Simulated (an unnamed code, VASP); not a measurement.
# Cross-check of BiTeBr between VASP and the unnamed code

One calculation is typed for both programs; each brings its own data sets and cutoff. How far apart do they land?

Calculated with the unnamed code; plane waves, with VASP 6.6.1 beside it; zone-centre phonons at PBEsol and zone-centre phonons at r2SCAN with rVV10.

In doubt: the program warns that the response may not be converged on this k-mesh, which bears on the force constants and all frequencies.

### Step 1. The starting structure

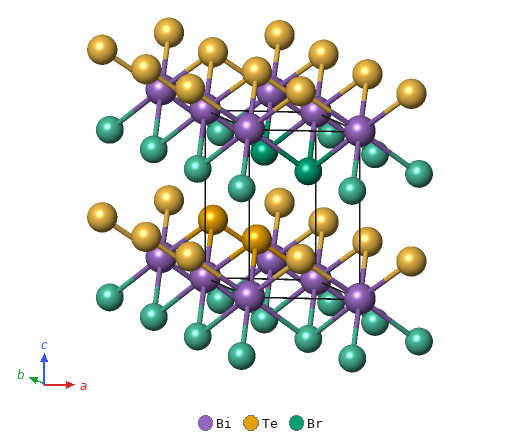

The cell as given, slightly off an axis (bismuth purple, tellurium orange, bromine teal). 1×2×1 cells are drawn. Some periodic images of atoms are drawn too.

### Step 2. The unnamed code: zone-centre phonons, PBEsol

The unnamed code runs on its default PAW (the set named soft_2) files.

Second derivatives magnify differences that forces hide, and they need a tight electronic threshold.

Input file input.yaml:

```yaml
crystal:
  lattice:
    - [4.265235109, 0.0, 0.0]
    - [-2.1326175545, 3.6938019574, 0.0]
    - [0.0, 0.0, 6.535996563]
  atoms:
    - { symbol: Bi, position: [0.0, 0.0, 0.0059028358] }
    - { symbol: Te, position: [0.3333333333, 0.6666666667, 0.2722419834] }
    - { symbol: Br, position: [0.6666666667, 0.3333333333, 0.7218551808] }
hamiltonian:
  xc: pbesol
  pseudopotentials: { kind: paw }
kpoints:
  mp_grid: { grid: [6, 6, 4] }
scf:
  occupations: { method: fixed }
phonons:
  method: dfpt
  qpoints: [[0, 0, 0]]
  dielectric: true
  rigid_motions: translations
```

Run with:

```sh
> dft run input.yaml --threads 4 --pin off --max-ram 9216MiB --backend cpu --events-out ev --progress --plain --runs-dir out
```

Numbers of over 12 decimals in the logs are rounded to 6 here.

The program printed:

```text
Engine: dft, x86_64-unknown-linux-gnu
Pseudopotentials: kind: paw
Pseudopotential: Bi, paw, valence charge 15, recommended cutoff 420 eV (normal), Bi.paw
Pseudopotential: Te, paw, valence charge 16, recommended cutoff 420 eV (normal), Te.paw
Pseudopotential: Br, paw, valence charge 7, recommended cutoff 420 eV (normal), Br.paw
Functional definition: PBEsol
  exchange = pbesol_x
  correlation = pbesol_c
Crystal: 3 atoms, lattice volume = 102.974 Å³
Basis set: ecut = 420 eV, 1971 PW (Γ), exchange–correlation on 60×60×90 points (8 copies of the dense FFT grid, shifted against one another)
Bands: 23, of which v1, the nominal top of the filled ones, is band 19 counted from 1 (18 counted from 0)
Symmetry: 6 space group operations
k-points: 47 of 144 (irreducible under 2 space group operations, time reversal used)
Non-local potential: Bi, projectors of the file, l = 0: 2, l = 1: 2, l = 2: 2, l = 3: 2
Non-local potential: Te, projectors of the file, l = 0: 2, l = 1: 2, l = 2: 2, l = 3: 2
Non-local potential: Br, projectors of the file, l = 0: 2, l = 1: 2, l = 2: 2
PAW form: soft (Blöchl's): semilocal exchange-correlation on the pseudo side does not see the compensation charge
PAW frozen core: Bi, regenerated for the run's functional, and the local potential with it (the file was generated under x = pbe(κ = 0.804, μ = 0.219515), c = pbe(β = 0.066725))
PAW frozen core: Te, regenerated for the run's functional, and the local potential with it (the file was generated under x = pbe(κ = 0.804, μ = 0.219515), c = pbe(β = 0.066725))
PAW frozen core: Br, regenerated for the run's functional, and the local potential with it (the file was generated under x = pbe(κ = 0.804, μ = 0.219515), c = pbe(β = 0.066725))
PAW one-centre angular grid: Bi, 590 points (default); XC on 64 Gauss nodes
PAW one-centre angular grid: Te, 590 points (default); XC on 64 Gauss nodes
PAW one-centre angular grid: Br, 110 points (default); XC on 64 Gauss nodes
Initial density: superposition of atomic densities (neutral atoms: chi_scale 0, normalization atom), corrected by the library's trained network
Initial wavefunctions: pseudopotential atomic-orbital guess
Functional: x = pbesol(κ = 0.804, μ = 0.123457), c = pbesol(β = 0.046)
SCF iter   1: F=—  HF=-21881.402283 eV  |F-HF|=—  |Δ(HF+E_count)|=         —  Δρ=1.88e-3  dr2=6.13e-3  ethr=1.77e-3  ⟨swp⟩=5.0  Hψ=4337  notcnv=0  defer=69
preconditioner: auto → Resta (q_TF=auto, 2.311 Å⁻¹)  ε∞=4.1  [insulator: Δε(μ)=1.071 eV  Ē_g=8.851 eV  n_scr=22 (ndim 8)  ℏωp=15.5 eV  f_vac=0.044  ε∞_Penn≈4.1]
SCF iter   2: F=—  HF=-21881.398937 eV  |F-HF|=—  |Δ(HF+E_count)|=   3.35e-3  Δρ=1.00e-3  dr2=1.02e-3  ethr=1.61e-5  ⟨swp⟩=3.1  Hψ=2277  notcnv=0  defer=92
SCF iter   3: F=—  HF=-21881.399025 eV  |F-HF|=—  |Δ(HF+E_count)|=   8.81e-5  Δρ=3.29e-4  dr2=1.31e-4  ethr=2.69e-6  ⟨swp⟩=3.0  Hψ=2040  notcnv=0  defer=91
SCF iter   4: F=—  HF=-21881.399073 eV  |F-HF|=—  |Δ(HF+E_count)|=   4.84e-5  Δρ=1.15e-4  dr2=2.07e-5  ethr=3.45e-7  ⟨swp⟩=2.5  Hψ=1427  notcnv=0  defer=52
SCF iter   5: F=—  HF=-21881.399087 eV  |F-HF|=—  |Δ(HF+E_count)|=   1.36e-5  Δρ=2.28e-5  dr2=7.49e-7  ethr=5.45e-8  ⟨swp⟩=2.0  Hψ=1404  notcnv=0  defer=33
SCF iter   6: F=—  HF=-21881.399092 eV  |F-HF|=—  |Δ(HF+E_count)|=   5.24e-6  Δρ=9.61e-6  dr2=1.75e-7  ethr=1.97e-9  ⟨swp⟩=2.2  Hψ=1830  notcnv=0  defer=18
SCF iter   7: F=—  HF=-21881.399092 eV  |F-HF|=—  |Δ(HF+E_count)|=   1.50e-7  Δρ=2.46e-6  dr2=1.33e-8  ethr=4.60e-10  ⟨swp⟩=2.0  Hψ=1504  notcnv=0  defer=18
SCF iter   8: F=—  HF=-21881.399092 eV  |F-HF|=—  |Δ(HF+E_count)|=   2.27e-8  Δρ=8.31e-7  dr2=1.19e-9  ethr=3.50e-11  ⟨swp⟩=2.0  Hψ=1440  notcnv=0  defer=18
SCF iter   9: F=—  HF=-21881.399092 eV  |F-HF|=—  |Δ(HF+E_count)|=   1.95e-9  Δρ=2.44e-7  dr2=1.03e-10  ethr=3.14e-12  ⟨swp⟩=2.4  Hψ=1682  notcnv=0  defer=18
SCF iter  10: F=-21881.399092 eV  HF=-21881.399092 eV  |F-HF|=0.00e0  |Δ(HF+E_count)|=  1.02e-10  Δρ=8.39e-8  dr2=9.88e-12  ethr=1.00e-12  ⟨swp⟩=10.4  Hψ=7520  notcnv=0
SCF 1 converged in 10 iterations: F = -21881.399092 eV  dr2 = 9.88e-12
  greatest PAW one-centre occupation: 0.998 electrons in one spin orbital (limit 2), on the Te atom at site 1 (counted from 0), in its partial waves of l = 2
DFPT response loops at Γ: preconditioner auto → Resta (q_TF=auto, 2.311 Å⁻¹)  ε∞=7.4 (no band partly filled); β = 1.00, the filter's whole step (`scf.mixing.beta` (0.50) is not read by the response loops at its default; to damp them type it under 1.00, their step now; it binds the ground state too); Broyden in place of MSR1
── the response to a field inside a basis, on 10×10×6 k-points: an SCF that follows is theirs, and a resumed run solves both again ──
Bands: 20, of which v1, the nominal top of the filled ones, is band 19 counted from 1 (18 counted from 0)
k-points: 165 of 600 (irreducible under 2 space group operations, time reversal used)
Initial density: handed on by an earlier stage of this run
Initial wavefunctions: pseudopotential atomic-orbital guess (no wavefunctions were taken with the density)
Eigensolver: Dense (165 Hₖ)
SCF iter   1: F=—  HF=-21881.395802 eV  |F-HF|=—  |Δ(HF+E_count)|=         —  Δρ=1.44e-4  dr2=2.64e-5  ethr=1.00e-1
preconditioner: auto → Resta (q_TF=auto, 2.311 Å⁻¹)  ε∞=5.2  [insulator: Δε(μ)=1.292 eV  Ē_g=7.614 eV  n_scr=22 (ndim 8)  ℏωp=15.5 eV  f_vac=0.042  ε∞_Penn≈5.2]
SCF iter   2: F=—  HF=-21881.395799 eV  |F-HF|=—  |Δ(HF+E_count)|=   3.36e-6  Δρ=7.28e-5  dr2=4.88e-6  ethr=6.94e-8
SCF iter   3: F=—  HF=-21881.395799 eV  |F-HF|=—  |Δ(HF+E_count)|=   1.76e-9  Δρ=1.78e-5  dr2=4.69e-7  ethr=1.28e-8
SCF iter   4: F=-21881.395799 eV  HF=-21881.395799 eV  |F-HF|=2.08e-8  |Δ(HF+E_count)|=   7.35e-8  Δρ=4.81e-6  dr2=3.61e-8  ethr=1.23e-9
SCF 1 converged in 4 iterations: F = -21881.395799 eV  dr2 = 3.61e-8
DFPT response loops at Γ: preconditioner auto → Resta (q_TF=auto, 2.311 Å⁻¹)  ε∞=6.8 (no band partly filled); β = 1.00, the filter's whole step (`scf.mixing.beta` (0.50) is not read by the response loops at its default; to damp them type it under 1.00, their step now; it binds the ground state too); Broyden in place of MSR1
WARN: field response: ε∞ stands inside a basis, on 10×10×6 points; the force constants stand on the 6×6×4 k-mesh, whose period is 8.90 times the interband length at k = (0.0000, 0.0000, -0.5000), direct gap 1.087 eV, under 14: take them and everything formed from them as unconverged, and compare with a denser kpoints.mp_grid
SCF converged after 10 iterations
Free energy (F): -21881.399092 eV
Harris-Foulkes:  -21881.399092 eV  (|F-HF|=0.00e0)
Internal energy: -21881.399092 eV  (E = F + TS)
E sigma→0 (E₀):  -21881.399092 eV
Fermi energy:    6.389783 eV
--- Per-component energies (eV) ---
  E_band       = -439.313250
  E_kinetic    = 615.005178
  E_local      = -3593.428242  (includes V_loc(G=0)·N_el)
  E_nonlocal   = 326.255298
  E_hartree    = 1621.797804
  E_xc         = -535.182362
  E_vxc        = -351.975345  (∫ρ·V_xc dr)
  E_paw        = -17296.579542  (= ΣΔE_a)
  E_vpaw       = -678.765028  (= ΣTr[D̂ρ^β])
  E_aug_tail   = -0.000657  (compensation charges beyond the density's cutoff)
  E_ewald      = -3019.823407
  E_core_change = 0.556838  (= ΣΔE_core)
  E_smearing   = -0.000000  (= −TS)
  E_closure    = 0.000000  (closes the sum)
  Σ components = -21881.399092   (vs F -21881.399092, Δ=0.00e0)
--- Band table (eV; the first three rows and the last of 47) ---
  k-point 0: bands = [... 15 lower, 4.4062, 5.4909, 5.7045, 5.7045, 7.9787, 8.7568, 8.7568, 12.7059]
  k-point 1: bands = [... 15 lower, 4.3915, 5.7711, 5.7711, 5.9566, 7.7652, 8.6172, 8.6172, 12.6014]
  k-point 2: bands = [... 15 lower, 4.3776, 5.8409, 5.8409, 6.3898, 7.4768, 8.4793, 8.4793, 12.3094]
  k-point 46: bands = [... 15 lower, 3.3364, 4.4166, 5.1073, 5.7735, 8.7337, 9.5462, 9.8509, 11.6436]
--- Phonons (Γ-DFPT): 6 representative perturbations + reference, on 47 of 144 k-points (Σ response iterations 19) ---
  k mesh reduced under 2 symmetry operations, with k and −k counted as one. Each operation leaves every solved perturbation unchanged. A smaller set is not considered because the run solves the response to a homogeneous field
  ASR residual: 8.766e-5 → 0.000e0 eV/Å²; symmetrization residual: 2.973e-5 eV/Å²
  ASR residual per site (eV/Å²): 7.86e-5 8.77e-5 2.27e-5
  Γ frequencies (cm⁻¹): 0.00 0.00 0.00 74.39 74.39 109.66 114.17 114.17 158.13
  ε∞ (high-frequency dielectric tensor):
       12.456275     0.000000    -0.000000
        0.000000    12.456275     0.000000
       -0.000000     0.000000     7.395558
  ε⁰ (static dielectric tensor: ions relaxed, cell fixed):
       32.744726     0.000000    -0.000000
        0.000000    32.744726     0.000000
       -0.000000     0.000000     9.344420
  ε⁰ − ε∞ (ionic part):
       20.288452     0.000000    -0.000000
        0.000000    20.288452     0.000000
       -0.000000     0.000000     1.948862
  softest optical mode at Γ: 74.39 cm⁻¹; the repairs (sum rule, projections) moved no ω² at Γ by more than (1.05 cm⁻¹)²
  Born effective charges Z* (e; rows j = field, columns β = displacement):
    site 0:
         4.99389    0.00000   -0.00000
         0.00000    4.99389    0.00000
        -0.00000    0.00000    1.68915
    site 1:
        -2.09421   -0.00000    0.00000
        -0.00000   -2.09421    0.00000
         0.00000   -0.00000    0.12327
    site 2:
        -2.89968   -0.00000    0.00000
        -0.00000   -2.89968   -0.00000
         0.00000   -0.00000   -1.81243
  Z* charge neutrality: 8.261e-4 e pre-enforcement
  solved inside a basis spanned on kpoints, on 10×10×6 k-points, its susceptibility summed on 12×12×8: ε∞ is read to err by 4.1e-2, Z* by 1.9e-2 e (field_mesh: kpoints solves on kpoints); Z* is corrected for what the basis lacks
  optical modes at Γ without the LO–TO term, one row a degenerate level:
      ω (cm⁻¹)  modes    IR ((D/Å)²/amu)
         74.39      2            10.0236
        109.66      1             1.0068
        114.17      2             1.9241
        158.13      1             0.2594
  optical modes at Γ + LO–TO along q̂ = [1.0000, 0.0000, 0.0000]:
      ω (cm⁻¹)  modes    IR ((D/Å)²/amu)
         74.39      1             5.0118
        102.86      1             1.0147
[...]
optical modes at Γ + LO–TO along q̂ = [0.0000, 1.0000, 0.0000]:
      ω (cm⁻¹)  modes    IR ((D/Å)²/amu)
[...]
109.66      1             1.0068
        114.17      1             0.9620
        133.87      1             4.9591
        158.13      1             0.2594
  optical modes at Γ + LO–TO along q̂ = [0.0000, 0.0000, 1.0000]:
      ω (cm⁻¹)  modes    IR ((D/Å)²/amu)
         74.39      2            10.0236
        114.17      2             1.9241
        121.08      1             0.8646
        160.99      1             0.4016
--- Phonons (arbitrary-q DFPT): 1 explicit q-point ---
  q = [0, 0, 0] (of the zone-centre solve; hermiticity 6.54e-6, symmetrization 1.87e-6): -0.00 -0.00 0.00 74.39 74.39 109.66 114.17 114.17 158.13
  sum rule: each row above includes the acoustic sum rule's correction from the zone centre's row sums; it moved no ω² by more than (0.43 cm⁻¹)²
```

Wall time 48 s (4 threads of Intel Xeon Platinum 8375C at 2.90GHz (Ice Lake), shared host); peak memory 1.4 GiB.

(Part 1 of 3 ends here.)

[Lines on the potential files, build, host, timing and source positions are cut from VASP's logs without a mark.]

[Logs are printed without paths, hosts, clocks, repeated set-up lines and the standing remarks that a program may print on its own settings, such as how far it seeks lower states.]

[Hosts, paths, dates, database ids (printed as entryN), source tags and the programs' standing remarks are cut or masked in the printed files.]
